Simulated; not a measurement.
## Single-point calculation, with input and output: ZrOs

ZrOs (2 atoms in the cell), computed with DFT PBE, scalar-relativistic, plane waves, PAW, no spin polarisation.

The structure derives from an entry of the Crystallography Open Database. Figures and captions count atoms from 1; the log counts them from 0 in places.

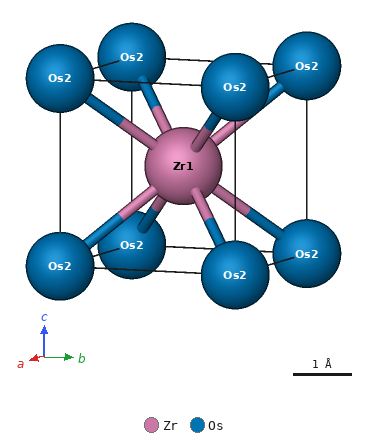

The input geometry (ball-and-stick view of the cell of the calculation, seen slightly off an axis; atoms are numbered from 1 in the order of the input). Near neighbours in the crystal (not all of them lie inside the picture): Zr has 8 Os at 2.83 Å; Os has 8 Zr at 2.83 Å.

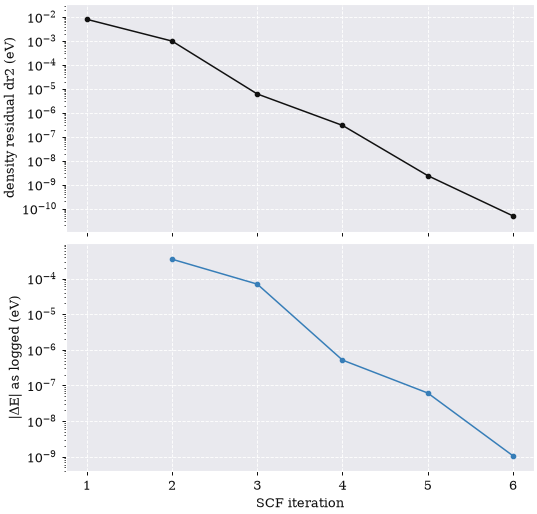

Convergence of the self-consistent field: density residual dr2 and size of the energy change against the SCF iteration. The residual falls at every step.

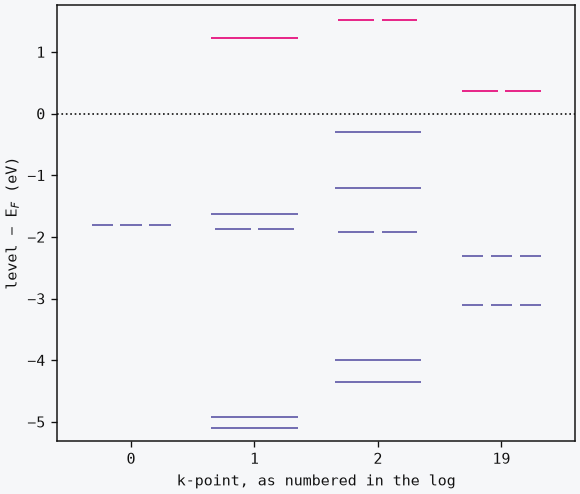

Kohn–Sham levels near the Fermi level (dotted) at the few k-points that the log prints; levels within 0.02 eV of each other stand side by side. The system is metallic on the full mesh.

These pictures come from the run below.

### Input file
```yaml
crystal:
  lattice:
    - [3.263, 0.0, 0.0]
    - [0.0, 3.263, 0.0]
    - [0.0, 0.0, 3.263]
  atoms:
    - { symbol: Zr, position: [0.5, 0.5, 0.5] }
    - { symbol: Os, position: [0.0, 0.0, 0.0] }
basis:
  ecutwfc: 420
kpoints:
  mp_grid: { grid: [6, 6, 6] }
hamiltonian:
  xc: pbe
scf:
  occupations: { method: gaussian, width: 0.1 }
output:
  forces: true
  stress: true
  eigenvalues: true
```

Command:
```bash
dft run input.yaml --threads 2 --pin off --max-ram 5120MiB --backend cpu --events-out ev --progress --plain --runs-dir out
```

### Output
```
Engine: dft, aarch64-unknown-linux-gnu
Pseudopotentials: kind: paw
Pseudopotential: Zr, paw, valence charge 12, recommended cutoff 420 eV (normal), Zr.paw
Pseudopotential: Os, paw, valence charge 16, recommended cutoff 420 eV (normal), Os.paw
Functional definition: PBE
  parameter kappa = 0.804
  parameter beta = 0.06672455060314922
  exchange = pbe_x(kappa = kappa, mu = beta*pi^2/3)
  correlation = pbe_c(beta = beta)
Crystal: 2 atoms, lattice volume = 34.742 Å³
Basis set: ecut = 420 eV, 691 PW (Γ), exchange–correlation on 48×48×48 points (8 copies of the dense FFT grid, shifted against one another)
Bands: 18, of which v1, the nominal top of the filled ones, is band 14 counted from 1 (13 counted from 0)
Symmetry: 48 space group operations
Space group: Pm-3m (ITA 221), of the structure as read, at distance tolerance 3.3e-5 Å
k-points: 20 of 216
Non-local potential: Zr, projectors of the file, l = 0: 3, l = 1: 2, l = 2: 2, l = 3: 2
Non-local potential: Os, projectors of the file, l = 0: 3, l = 1: 2, l = 2: 2, l = 3: 1
PAW form: soft (Blöchl's): semilocal exchange-correlation on the pseudo side does not see the compensation charge
PAW one-centre angular grid: Zr, 590 points (default); XC on 64 Gauss nodes
PAW one-centre angular grid: Os, 590 points (default); XC on 64 Gauss nodes
Initial density: superposition of atomic densities (neutral atoms: chi_scale 0, normalization atom), corrected by the library's trained network
Initial wavefunctions: pseudopotential atomic-orbital guess
Functional: x = pbe(κ = 0.804, μ = 0.2195149727645171), c = pbe(β = 0.06672455060314922)
SCF iter   1: F=—  HF=-15569.398765 eV  |F-HF|=—  |Δ(HF+E_count)|=         —  Δρ=3.79e-3  dr2=8.01e-3  ethr=1.77e-3  ⟨swp⟩=4.0  Hψ=1440  notcnv=0
preconditioner: auto → none  [insulator: Δε(μ)=0.199 eV  Ē_g=5.212 eV  σ=0.100 eV  W_gap=0.59  n_scr=6 (ndim 8)  ℏωp=21.8 eV  f_vac=0.000  D(μ)=1.21/eV (n_scr^D=6)  ε∞_Penn≈18.5]
SCF iter   2: F=—  HF=-15569.398415 eV  |F-HF|=—  |Δ(HF+E_count)|=   3.50e-4  Δρ=1.52e-3  dr2=9.91e-4  ethr=2.86e-5  ⟨swp⟩=1.1  Hψ=522  notcnv=0
SCF iter   3: F=—  HF=-15569.398345 eV  |F-HF|=—  |Δ(HF+E_count)|=   7.00e-5  Δρ=2.17e-4  dr2=6.13e-6  ethr=3.54e-6  ⟨swp⟩=2.0  Hψ=428  notcnv=0
SCF iter   4: F=—  HF=-15569.398345 eV  |F-HF|=—  |Δ(HF+E_count)|=   5.15e-7  Δρ=3.19e-5  dr2=2.99e-7  ethr=2.19e-8  ⟨swp⟩=2.3  Hψ=552  notcnv=0
iter 5 did not close the SCF: its close was put off for the readings that it lacked (scf_convergence_deferred on its scf_iter line)
SCF iter   5: F=-15569.398345 eV  HF=-15569.398345 eV  |F-HF|=5.13e-10  |Δ(HF+E_count)|=   6.14e-8  Δρ=4.12e-6  dr2=2.39e-9  ethr=1.07e-9  ⟨swp⟩=2.0  Hψ=593  notcnv=0
SCF iter   6: F=-15569.398345 eV  HF=-15569.398345 eV  |F-HF|=2.73e-11  |Δ(HF+E_count)|=   1.06e-9  Δρ=6.54e-7  dr2=4.98e-11  ethr=8.54e-12  ⟨swp⟩=1.3  Hψ=1056  notcnv=0
SCF 1 converged in 6 iterations: F = -15569.398345 eV  dr2 = 4.98e-11
  greatest PAW one-centre occupation: 1.000 electrons in one spin orbital (limit 2), on the Os atom at site 1 (counted from 0), in its partial waves of l = 0
SCF converged after 6 iterations
Free energy (F): -15569.398345 eV
Harris-Foulkes:  -15569.398345 eV  (|F-HF|=2.73e-11)
Internal energy: -15569.392267 eV  (E = F + TS)
E sigma→0 (E₀):  -15569.395306 eV
Entropy (-TS):   -0.006078 eV (-3.039 meV/atom)
Fermi energy:    20.058284 eV
--- Per-component energies (eV) ---
  E_band       = -183.129133
  E_kinetic    = 898.849594
  E_local      = -1539.638096  (includes V_loc(G=0)·N_el)
  E_nonlocal   = 76.738654
  E_hartree    = 573.716237
  E_xc         = -429.835510
  E_vxc        = -476.859422  (∫ρ·V_xc dr)
  E_paw        = -11965.541347  (= ΣΔE_a)
  E_vpaw       = -289.652153  (= ΣTr[D̂ρ^β])
  E_aug_tail   = -0.000049  (compensation charges beyond the density's cutoff)
  E_ewald      = -3183.681749
  E_smearing   = -0.006078  (= −TS)
  E_closure    = 0.000000  (closes the sum)
  Σ components = -15569.398345   (vs F -15569.398345, Δ=0.00e0)
--- Forces (eV/Å), atoms counted from 1 ---
  atom   1  Zr     0.00000000     0.00000000     0.00000000
  atom   2  Os    -0.00000000     0.00000000     0.00000000
  max |Σ_I F_I| component: 2.50e-30 eV/Å
--- Stress (GPa, compression-positive) ---
        4.064886      -0.000000       0.000000
       -0.000000       4.064886       0.000000
       -0.000000       0.000000       4.064886
  P = ⅓ Tr σ = 4.0649 GPa (40.649 kbar)
--- Band table (eV; the first three rows and the last of 20) ---
  k-point 0: bands = ["-66.1150", "-28.8200", "-25.5300", "-25.5300", "-25.5300", "-6.6843", "-6.6843", "-6.6843", "11.9019", "14.6715", "14.6715", "18.2478", "18.2478", "18.2478", "22.0238", "22.0238", "25.0778", "25.0778"]
  k-point 1: bands = ["-66.1145", "-28.8158", "-25.5414", "-25.5278", "-25.5278", "-6.8209", "-6.6809", "-6.6809", "12.4968", "14.9497", "15.1304", "18.1852", "18.1852", "18.4280", "21.2877", "22.2465", "23.3813", "23.3813"]
  k-point 2: bands = ["-66.1133", "-28.8076", "-25.5639", "-25.5234", "-25.5234", "-7.0842", "-6.6739", "-6.6739", "14.0063", "15.7035", "16.0593", "18.1296", "18.1296", "18.8579", "19.7519", "21.5758", "21.5758", "21.8739"]
  k-point 19: bands = ["-66.1083", "-28.6997", "-25.5937", "-25.5937", "-25.5937", "-7.0869", "-7.0869", "-7.0869", "16.9475", "16.9475", "16.9475", "17.7451", "17.7451", "17.7451", "20.4323", "20.4323", "23.7806", "25.1690"]
```

### Key numbers

| quantity | value |
| --- | --- |
| outcome | converged |
| space group (tolerance 0.01 Å) | Pm-3m (221) |
| electrons treated | 28 |
| free energy | −15569.3983 eV |
| Fermi energy | 20.058 eV |
| gap on the k-point mesh | none (metallic) |
| pressure | 4.06 GPa |
| largest force (length of the vector) | under 0.001 eV/Å |
| hardware | 2 threads of Arm Neoverse V2, 24 GiB of memory available, shared host |
| peak memory | 0.29 GiB |

### Notes

Spin–orbit coupling is left out, which matters for Os.

Time and hardware: the PBE single point behind this (2 atoms in its input) needed 0.47 s of wall time on 2 threads of Arm Neoverse V2. The machine was shared, and the program was a development build.
